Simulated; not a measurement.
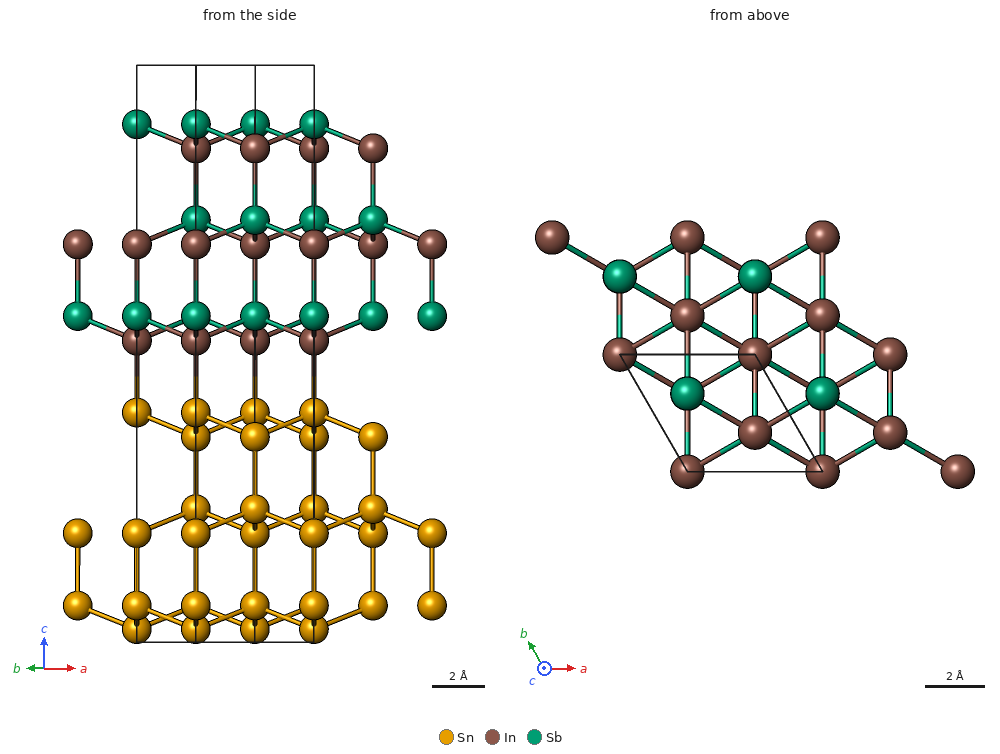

A ball-and-stick picture of a periodic stack of two materials, seen from the side and from above; the box is the simulation cell in a reduced setting, and 2×2 cells are drawn in the plane (a layer on the cell's face shows at both ends).

Identify both sides of the interface and their planes.

Answer. Sn (1 1 1) (Fd-3m, 6 atoms) and InSb (1 1 1) (F-43m, 6 atoms).

Give the in-plane cell and the period of the stack.

Answer. The in-plane vectors are 4.63 and 4.63 Å long, those of Sn, to which InSb is strained; the stack repeats after 22.6 Å.

The atoms and the stacking vector were relaxed with the program, DFT PBEsol, scalar-relativistic, plane waves, PAW, the in-plane cell held. The two parents, named as they started, are listed structures, not always the stable forms, and thin layers can change their stacking on relaxation.

The PBEsol cell relaxation behind this (12 atoms in its input) took 8.7 min of wall time on 2 threads of AMD EPYC 7R32 (Zen 2), with a peak memory of 1.9 GiB. The host was shared, and the program was a development build.
